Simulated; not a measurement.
**SiN2H (quartet): correlated methods under varied settings**

What do other methods and options give for SiN2H (quartet) at this geometry, and how long do they take?

The runs use an electronic-structure code, Gaussian basis; the settings change from run to run.

22 further runs of the same task are left out: 12 that didn't finish, 10 set aside as unsound or not needed. Runs told in other sessions of the task aren't counted.

**1. The geometry**

The geometry is a PBE0/def2-TZVP stationary point (not a proven minimum).

4 atoms, charge 0, spin multiplicity 4.

Atoms are counted from 1 here; the program's logs count them from 0.

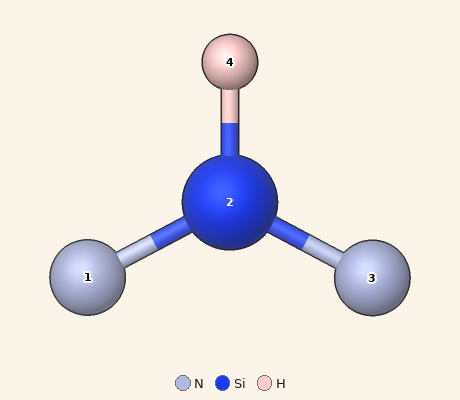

The geometry (nitrogen light blue, silicon blue, hydrogen pink); atoms are numbered from 1 in the order of the file.

As a file:

```
atom    x (Å)     y (Å)     z (Å)
  N1  0.00000  -0.43198   1.49892
 Si2  0.00000   0.36469   0.00000
  N3  0.00000  -0.43198  -1.49892
  H4  0.00000   1.84422   0.00000
```

**2. CCSD(T) on UHF/6-31G**

in.yaml reads:

```yaml
crystal:
  periodic: [false, false, false]
  atoms:
    - {symbol: N, position_ang: [0.000000, -0.431982, 1.498918]}
    - {symbol: Si, position_ang: [0.000000, 0.364687, 0.000000]}
    - {symbol: N, position_ang: [0.000000, -0.431982, -1.498918]}
    - {symbol: H, position_ang: [0.000000, 1.844223, 0.000000]}
basis:
  gaussian: {orbitals: 6-31G}
magnetization: {spin_polarized: true, initial_magnetization: 3}
correlation: {method: ccsd_t, electrons: all}
accuracy: high
```

Launch:

```console
> dft run in.yaml --threads 1 --pin off --events-out ev --progress --plain --max-ram 2393MiB
```

Standard output, cut to the lines that bear on the results:

```text
Functional definition: HF
  name "HF"
  cite "Fock, Z. Phys. 61, 126 (1930) doi:10.1007/BF01340294"
  parent pbe
[...]
797 factors; integrals over basis functions are off by at most 3.4e-9 eV
[...]
mean field -10834.88157996 eV, -398.1745539170 hartree, gradient 3.4e-8 eV, S^2 4.290140; 7 other end points of the search recorded, 0 dependent functions left out
determinant -10834.88157996 eV, -398.1745539170 hartree, with singles and doubles -10840.63250236 eV, -398.3858964172 hartree
determinant -10832.10522309 eV, -398.0725246838 hartree, with singles and doubles -10838.22061499 eV, -398.2972611911 hartree
reference -10834.88157996 eV, -398.1745539170 hartree; 16, 13 occupied and 17, 20 virtual orbitals, 797 factors
second order -4.54149831 eV of doubles, -0.00000000 eV of singles
cycle   1  -5.75587130 eV  change   -4.9e-3 eV  update   5.7e-3
[...]
cycle  30  -5.77927213 eV  change   -1.2e-9 eV  update  8.6e-10
perturbative correction -0.17872022 eV, -0.0065678469 hartree
Total energy: -10840.83957231 eV, -398.3935060972 hartree
```

It took 7 s on 1 thread of AMD EPYC 7B13, shared host.

From the report: ⟨S²⟩ of the determinant 4.290 (pure quartet: 3.75); correlation -5.9580 eV; T1 0.038; largest double amplitude 0.15. The determinant of CCSD(T) (⟨S²⟩ 4.29) is far from a pure spin state, so its energy mixes those of several spin states; high orders of coupled cluster remove much of that, low ones don't.

**3. CCSD(T) on ROHF/6-31G**

Edit in.yaml of step 2 so:

```diff
@@ -9,4 +9,5 @@
   gaussian: {orbitals: 6-31G}
-magnetization: {spin_polarized: true, initial_magnetization: 3}
-correlation: {method: ccsd_t, electrons: all}
-accuracy: high
+magnetization: {spin_polarized: false, initial_magnetization: 3}
+correlation: {method: ccsd_t, electrons: outside_noble_gas}
+scf: {lower_state_search: full}
+output: {forces: true}
```

Launched as before.

Standard output, cut to the lines that bear on the results:

```text
Functional definition: HF
  name "HF"
  cite "Fock, Z. Phys. 61, 126 (1930) doi:10.1007/BF01340294"
  parent pbe
[...]
436 factors; integrals over basis functions are off by at most 2.0e-4 eV
[...]
mean field -10833.44375064 eV, -398.1217146639 hartree, gradient 1.4e-6 eV, S^2 3.750000; 22 other end points of the search recorded, 0 dependent functions left out
[...]
determinant -10833.44375064 eV, -398.1217146639 hartree, with singles and doubles -10840.37899499 eV, -398.3765801931 hartree
determinant -10832.95111451 eV, -398.1036106201 hartree, with singles and doubles -10840.40826631 eV, -398.3776558944 hartree
determinant -10831.99327034 eV, -398.0684104964 hartree, with singles and doubles -10838.04538743 eV, -398.2908216972 hartree
determinant -10831.69700287 eV, -398.0575228677 hartree, with singles and doubles -10838.25571644 eV, -398.2985511455 hartree
[...]
reference -10832.95111451 eV, -398.1036106201 hartree; 9, 6 occupied and 17, 20 virtual orbitals, 436 factors
second order -6.36708025 eV of doubles, -0.56775629 eV of singles
cycle   1  -6.75467398 eV  change   -5.6e-1 eV  update   9.7e-2
[...]
cycle  20  -7.46255067 eV  change    4.1e-7 eV  update   6.1e-7
perturbative correction -0.26492753 eV, -0.0097359073 hartree
WARN: these amplitudes may be one of several solutions (largest doubles amplitude 0.16, level shift 3.06 eV)
[...]
Total energy: -10840.67859271 eV, -398.3875902062 hartree
Atom 0 at     0.000000    -0.431982     1.498918 Å, force     0.000000    -1.453685     2.871095 eV/Å
Atom 1 at     0.000000     0.364687     0.000000 Å, force     0.000000     2.367525    -0.000003 eV/Å
Atom 2 at     0.000000    -0.431982    -1.498918 Å, force    -0.000000    -1.453684    -2.871093 eV/Å
Atom 3 at     0.000000     1.844223     0.000000 Å, force     0.000000     0.539843     0.000000 eV/Å
Dipole moment:    -0.000000     0.464453     0.000000 e Å
```

It took 8 s on 1 thread of AMD EPYC 7B13, shared host.

From the report: correlation -7.7275 eV; T1 0.052; largest double amplitude 0.16. The report flags that the cluster equations may have other roots.

**4. MRCISD+Q(relaxed)(5,4)/6-31G**

Edit in.yaml of step 3 so:

```diff
@@ -10,4 +10,3 @@
 magnetization: {spin_polarized: false, initial_magnetization: 3}
-correlation: {method: ccsd_t, electrons: outside_noble_gas}
-scf: {lower_state_search: full}
-output: {forces: true}
+correlation: {method: fic_mrcisd_q_relaxed, electrons: valence, active_space: {window: {electrons: 5, orbitals: 4}}}
+accuracy: high
```

Same command.

Standard output, cut to the lines that bear on the results:

```text
Functional definition: HF
  name "HF"
  cite "Fock, Z. Phys. 61, 126 (1930) doi:10.1007/BF01340294"
  parent pbe
[...]
797 factors; integrals over basis functions are off by at most 3.4e-9 eV
[...]
mean field -10833.44396289 eV, -398.1217224642 hartree, gradient 2.9e-8 eV, S^2 3.750000; 10 other end points of the search recorded, 0 dependent functions left out
reference -10832.95133275 eV, -398.1036186403 hartree; 16, 13 occupied and 17, 20 virtual orbitals, 797 factors
state -10833.44396289 eV, -398.1217224642 hartree
contracted CI cycle   1: correlation 0.00000000 eV, 0.0000000000 hartree, residual 1.92e1 eV
contracted CI cycle   2: correlation -5.52764177 eV, -0.2031370884 hartree, residual 3.92e0 eV
contracted CI cycle   3: correlation -5.87948072 eV, -0.2160669313 hartree, residual 1.93e0 eV
contracted CI cycle   4: correlation -5.96789318 eV, -0.2193160290 hartree, residual 8.67e-1 eV
[...]
contracted CI cycle  14: correlation -5.99541197 eV, -0.2203273260 hartree, residual 3.87e-4 eV
contracted CI cycle  15: correlation -5.99541197 eV, -0.2203273261 hartree, residual 1.89e-4 eV
contracted CI cycle  16: correlation -5.99541197 eV, -0.2203273261 hartree, residual 8.12e-5 eV
contracted CI cycle  17: correlation -5.99541197 eV, -0.2203273261 hartree, residual 2.87e-5 eV
contracted CI cycle  18: correlation -5.99541197 eV, -0.2203273261 hartree, residual 1.18e-5 eV
contracted CI cycle  19: correlation -5.99541197 eV, -0.2203273261 hartree, residual 5.09e-6 eV
contracted CI cycle  20: correlation -5.99541197 eV, -0.2203273261 hartree, residual 2.54e-6 eV
contracted CI cycle  21: correlation -5.99541197 eV, -0.2203273261 hartree, residual 1.20e-6 eV
contracted CI cycle  22: correlation -5.99541197 eV, -0.2203273261 hartree, residual 5.82e-7 eV
state -10833.44396289 eV, -398.1217224642 hartree; corrected -10840.32369512 eV, -398.3745479605 hartree
WARN: 1 active orbitals are nearly empty or full. The corrections depend on them more than the energy does, and are more stable in an active space without them
Total energy: -10840.32369512 eV, -398.3745479605 hartree
```

Run time: 3.2 s. Hardware: 1 thread of AMD EPYC 7B13, shared host.

From the report: 2 determinants; active occupations 2.00, 1.00, 1.00, 1.00. The report marks this result as in doubt.

**5. CCSDT(Q)/B on UHF/STO-3G**

in.yaml reads:

```yaml
crystal:
  periodic: [false, false, false]
  atoms:
    - {symbol: N, position_ang: [0.000000, -0.431982, 1.498918]}
    - {symbol: Si, position_ang: [0.000000, 0.364687, 0.000000]}
    - {symbol: N, position_ang: [0.000000, -0.431982, -1.498918]}
    - {symbol: H, position_ang: [0.000000, 1.844223, 0.000000]}
basis:
  gaussian: {orbitals: STO-3G}
magnetization: {spin_polarized: true, initial_magnetization: 3}
correlation: {method: ccsdt_q_b, electrons: outside_noble_gas}
output: {forces: true}
```

The command is unchanged.

Standard output, cut to the lines that bear on the results:

```text
Functional definition: HF
  name "HF"
  cite "Fock, Z. Phys. 61, 126 (1930) doi:10.1007/BF01340294"
  parent pbe
[...]
356 factors; integrals over basis functions are off by at most 2.5e-8 eV
[...]
mean field -10709.79796132 eV, -393.5778157166 hartree, gradient 2.3e-6 eV, S^2 4.378975; 4 other end points of the search recorded, 0 dependent functions left out
determinant -10709.79796132 eV, -393.5778157166 hartree, with singles and doubles -10712.58884054 eV, -393.6803786364 hartree
determinant -10707.53124586 eV, -393.4945154600 hartree, with singles and doubles -10712.16059499 eV, -393.6646409027 hartree
determinant -10707.50936804 eV, -393.4937114650 hartree, with singles and doubles -10712.45053275 eV, -393.6752959190 hartree
determinant -10709.79796132 eV, -393.5778157166 hartree, with singles and doubles -10712.61785552 eV, -393.6814449172 hartree
[...]
7 core orbitals not correlated: weight in the atoms' cores, before any rotation towards them, 1.000 or more for the frozen orbitals, at most 0.000 for the correlated occupied ones
reference -10709.79796132 eV, -393.5778157166 hartree; 9, 6 occupied and 4, 7 virtual orbitals, 356 factors
second order -1.60112882 eV of doubles, -0.00000000 eV of singles
cycle   1  -2.03332794 eV  change   -4.3e-1 eV  update   8.6e-2
[...]
cycle  25  -2.91923245 eV  change   -5.9e-7 eV  update   2.8e-7
perturbative correction -0.00861048 eV, -0.0003164294 hartree
[...]
Total energy: -10712.72580425 eV, -393.6854119600 hartree
Atom 0 at     0.000000    -0.431982     1.498918 Å, force     0.000000    -1.148929     2.191998 eV/Å
Atom 1 at     0.000000     0.364687     0.000000 Å, force     0.000000     2.869197     0.000000 eV/Å
Atom 2 at     0.000000    -0.431982    -1.498918 Å, force    -0.000000    -1.148929    -2.191998 eV/Å
Atom 3 at     0.000000     1.844223     0.000000 Å, force     0.000000    -0.571340     0.000000 eV/Å
Dipole moment:     0.000000     0.295595    -0.000000 e Å
```

It took 24 s on 1 thread of AMD EPYC 7B13, shared host; peak memory 0.59 GiB.

From the report: ⟨S²⟩ of the determinant 4.379 (pure quartet: 3.75); correlation -2.9278 eV; T1 0.049; largest double amplitude 0.21. The determinant of CCSDT(Q)/B (⟨S²⟩ 4.38) is far from a pure spin state, so its energy mixes those of several spin states; high orders of coupled cluster remove much of that, low ones don't.

**6. BCCD(T) on ROHF/cc-pVDZ**

Edit in.yaml of step 5 so:

```diff
@@ -8,5 +8,6 @@
 basis:
-  gaussian: {orbitals: STO-3G}
-magnetization: {spin_polarized: true, initial_magnetization: 3}
-correlation: {method: ccsdt_q_b, electrons: outside_noble_gas}
+  gaussian: {orbitals: cc-pVDZ, point_charges: [{charge: 0.50, position_ang: [2.579, 0.968, 0.388]}]}
+magnetization: {spin_polarized: false, initial_magnetization: 3}
+correlation: {method: bccd_t, electrons: outside_noble_gas}
+scf: {lower_state_search: off}
 output: {forces: true}
```

Same command.

Standard output, cut to the lines that bear on the results:

```text
Functional definition: HF
  name "HF"
  cite "Fock, Z. Phys. 61, 126 (1930) doi:10.1007/BF01340294"
  parent pbe
[...]
499 factors; integrals over basis functions are off by at most 1.0e-3 eV
[...]
mean field -10836.47278564 eV, -398.2330296471 hartree, gradient 4.0e-6 eV, S^2 3.750000; 0 other end points of the search recorded, 0 dependent functions left out
7 core orbitals not correlated: weight in the atoms' cores, before any rotation towards them, 1.000 or more for the frozen orbitals, at most 0.000 for the correlated occupied ones
reference -10836.47278564 eV, -398.2330296471 hartree; 9, 6 occupied and 35, 38 virtual orbitals, 499 factors
second order -8.91269267 eV of doubles, -0.20689448 eV of singles
cycle   1  -9.81465965 eV  change   -6.9e-1 eV  update   1.3e-1
[...]
cycle  27  -10.53808603 eV  change   -5.9e-7 eV  update   5.9e-7
perturbative correction -0.41857591 eV, -0.0153823808 hartree
[...]
Total energy: -10847.42944758 eV, -398.6356795467 hartree
Atom 0 at     0.000000    -0.431982     1.498918 Å, force     0.159426    -0.460213     1.105121 eV/Å
Atom 1 at     0.000000     0.364687     0.000000 Å, force    -0.389034     0.935618     0.189823 eV/Å
Atom 2 at     0.000000    -0.431982    -1.498918 Å, force     0.107401    -0.625659    -1.346996 eV/Å
Atom 3 at     0.000000     1.844223     0.000000 Å, force     0.024197     0.195868     0.007069 eV/Å
Dipole moment:    -0.219806     0.301686    -0.053942 e Å
Checks for a lower state left out: starts, cluster_reference, orbital_swaps, neighbouring_geometries, increment
```

It took 11 s on 1 thread of AMD EPYC 7B13, shared host; peak memory 0.27 GiB.

From the report: correlation -10.9567 eV; largest double amplitude 0.12.

**7. BCCD(T)/cc-pVDZ**

in.yaml reads:

```yaml
crystal:
  periodic: [false, false, false]
  atoms:
    - {symbol: N, position_ang: [0.000000, -0.431982, 1.498918]}
    - {symbol: Si, position_ang: [0.000000, 0.364687, 0.000000]}
    - {symbol: N, position_ang: [0.000000, -0.431982, -1.498918]}
    - {symbol: H, position_ang: [0.000000, 1.844223, 0.000000]}
basis:
  gaussian: {orbitals: cc-pVDZ}
magnetization: {spin_polarized: true, initial_magnetization: 3}
hamiltonian: {xc: {name: B3LYP}}
correlation: {method: bccd_t, electrons: valence}
scf: {omitted_lower_state_checks: [cluster_reference]}
```

The command is unchanged.

Standard output, cut to the lines that bear on the results:

```text
Functional definition: B3LYP
  name "B3LYP"
  cite "Stephens, Devlin, Chabalowski & Frisch, J. Phys. Chem. 98, 11623 (1994) doi:10.1021/j100096a001"
  cite "Becke, Phys. Rev. A 38, 3098 (1988) doi:10.1103/PhysRevA.38.3098"
  cite "Lee, Yang & Parr, Phys. Rev. B 37, 785 (1988) doi:10.1103/PhysRevB.37.785"
  cite "Vosko, Wilk & Nusair, Can. J. Phys. 58, 1200 (1980) doi:10.1139/p80-159"
[...]
499 factors; integrals over basis functions are off by at most 1.0e-3 eV
[...]
mean field -10868.35232823 eV, -399.4045812285 hartree, gradient 6.3e-6 eV, S^2 3.857146; 2 other end points of the search recorded, 0 dependent functions left out
7 core orbitals not correlated: weight in the atoms' cores, before any rotation towards them, 1.000 or more for the frozen orbitals, at most 0.000 for the correlated occupied ones
reference -10836.70584421 eV, -398.2415943916 hartree; 9, 6 occupied and 35, 38 virtual orbitals, 499 factors
second order -9.48058284 eV of doubles, -0.60151516 eV of singles
cycle   1  -9.88604501 eV  change    1.3e-1 eV  update   1.2e-1
[...]
cycle  14  -10.39681911 eV  change   -9.4e-7 eV  update   8.7e-6
perturbative correction -0.41743743 eV, -0.0153405426 hartree
WARN: these amplitudes may be one of several solutions (largest doubles amplitude 0.12, level shift 0.22 eV)
Total energy: -10847.52010075 eV, -398.6390109895 hartree
Checks for a lower state left out: cluster_reference
```

It took 4 s on 1 thread of AMD EPYC 7B13, shared host.

From the report: ⟨S²⟩ of the determinant 3.857 (pure quartet: 3.75); correlation -10.8143 eV; largest double amplitude 0.12. The report flags that the cluster equations may have other roots.

**8. BCCD(T)/cc-pVDZ**

in.yaml reads:

```yaml
crystal:
  periodic: [false, false, false]
  atoms:
    - {symbol: N, position_ang: [0.000000, -0.431982, 1.498918]}
    - {symbol: Si, position_ang: [0.000000, 0.364687, 0.000000]}
    - {symbol: N, position_ang: [0.000000, -0.431982, -1.498918]}
    - {symbol: H, position_ang: [0.000000, 1.844223, 0.000000]}
basis:
  gaussian: {orbitals: cc-pVDZ}
magnetization: {spin_polarized: false, initial_magnetization: 3}
hamiltonian: {xc: {name: r2SCAN}}
correlation: {method: bccd_t, electrons: outside_noble_gas}
```

The command is unchanged.

Standard output, cut to the lines that bear on the results:

```text
Functional definition: r2SCAN
  name "r2SCAN"
  cite "Furness, Kaplan, Ning, Perdew & Sun, J. Phys. Chem. Lett. 11, 8208 (2020) doi:10.1021/acs.jpclett.0c02405"
  cite "Furness, Kaplan, Ning, Perdew & Sun, J. Phys. Chem. Lett. 11, 9248 (2020) doi:10.1021/acs.jpclett.0c03077"
  parent r2scan
[...]
499 factors; integrals over basis functions are off by at most 1.0e-3 eV
[...]
mean field -10865.36813008 eV, -399.2949139695 hartree, gradient 1.0e-6 eV, S^2 3.750000; 4 other end points of the search recorded, 0 dependent functions left out
[...]
7 core orbitals not correlated: weight in the atoms' cores, before any rotation towards them, 1.000 or more for the frozen orbitals, at most 0.000 for the correlated occupied ones
reference -10835.37902239 eV, -398.1928345890 hartree; 9, 6 occupied and 35, 38 virtual orbitals, 499 factors
second order -10.66529152 eV of doubles, -1.08364345 eV of singles
cycle   1  -11.08376980 eV  change   -9.6e-1 eV  update   9.5e-2
[...]
cycle  17  -11.73981669 eV  change    1.9e-6 eV  update   4.9e-6
perturbative correction -0.41735700 eV, -0.0153375870 hartree
WARN: these amplitudes may be one of several solutions (largest doubles amplitude 0.12, level shift 4.70 eV)
Total energy: -10847.53619608 eV, -398.6396024819 hartree
```

It took 9.5 s on 1 thread of AMD EPYC 7B13, shared host.

From the report: correlation -12.1572 eV; largest double amplitude 0.12. The report flags that the cluster equations may have other roots.

**9. HF (ROHF)/cc-pVDZ**

Edit in.yaml of step 8 so:

```diff
@@ -10,3 +10,3 @@
 magnetization: {spin_polarized: false, initial_magnetization: 3}
-hamiltonian: {xc: {name: r2SCAN}}
-correlation: {method: bccd_t, electrons: outside_noble_gas}
+hamiltonian: {xc: hf}
+output: {orbitals: {seedname: orbitals}}
```

Launched as before.

Standard output:

```text
Functional definition: HF
  name "HF"
  cite "Fock, Z. Phys. 61, 126 (1930) doi:10.1007/BF01340294"
  parent pbe
  exchange = exact_x
  correlation = 0
499 factors; integrals over basis functions are off by at most 1.0e-3 eV
mean field evaluation 1: about -10832.8051 eV, gradient 2.0e1 eV
mean field evaluation 2: about -10832.8095 eV, gradient 2.0e1 eV
mean field evaluation 4: about -10836.0680 eV, gradient 3.5e0 eV
mean field evaluation 8: about -10836.1730 eV, gradient 2.2e-1 eV
mean field evaluation 16: about -10836.1735 eV, gradient 1.2e-3 eV
mean field evaluation 32: about -10776.3467 eV, gradient 1.2e2 eV
mean field evaluation 64: about -10836.3776 eV, gradient 4.3e0 eV
mean field evaluation 96: about -10832.5951 eV, gradient 2.0e1 eV
mean field evaluation 128: about -10835.4107 eV, gradient 1.3e1 eV
mean field -10836.68235029 eV, -398.2407310061 hartree, gradient 1.8e-5 eV, S^2 3.750000; 3 other end points of the search recorded, 0 dependent functions left out
reference -10836.68235029 eV, -398.2407310061 hartree; 16, 13 occupied and 35, 38 virtual orbitals, 499 factors
Total energy: -10836.68235029 eV, -398.2407310061 hartree
```

It took 1.1 s on 1 thread of AMD EPYC 7B13, shared host.

**10. The runs in one table**

 † marks a result that the program doubts.

| level | correlated | functions | energy (eV) | time |
| --- | --- | --- | --- | --- |
| CCSD(T) on UHF/6-31G | all | 33 | -10840.8396 | 7 s |
| CCSD(T) on ROHF/6-31G † | outside noble gas | 33 | -10840.6786 | 8 s |
| MRCISD+Q(relaxed)(5,4)/6-31G † | valence | 33 | -10840.3237 | 3.2 s |
| CCSDT(Q)/B on UHF/STO-3G | outside noble gas | 20 | -10712.7258 | 24 s |
| BCCD(T) on ROHF/cc-pVDZ (beside a point charge) | outside noble gas | 51 | -10847.4294 | 11 s |
| BCCD(T)/cc-pVDZ (on B3LYP orbitals) † | valence | 51 | -10847.5201 | 4 s |
| BCCD(T)/cc-pVDZ (on r2SCAN orbitals) † | outside noble gas | 51 | -10847.5362 | 9.5 s |
| HF (ROHF)/cc-pVDZ |  | 51 | -10836.6824 | 1.1 s |

**11. What came out**

| quantity | value |
| --- | --- |
| runs | 8 |
| quickest | HF (ROHF)/cc-pVDZ, 1.1 s |
| slowest | CCSDT(Q)/B on UHF/STO-3G, 24 s |

What this shows: Total energies in different bases, with other cores or another treatment of relativity can't be set against each other. CCSDT(Q)/B on UHF/STO-3G took 21 times as long as HF (ROHF)/cc-pVDZ; the jobs differ in more than the method.
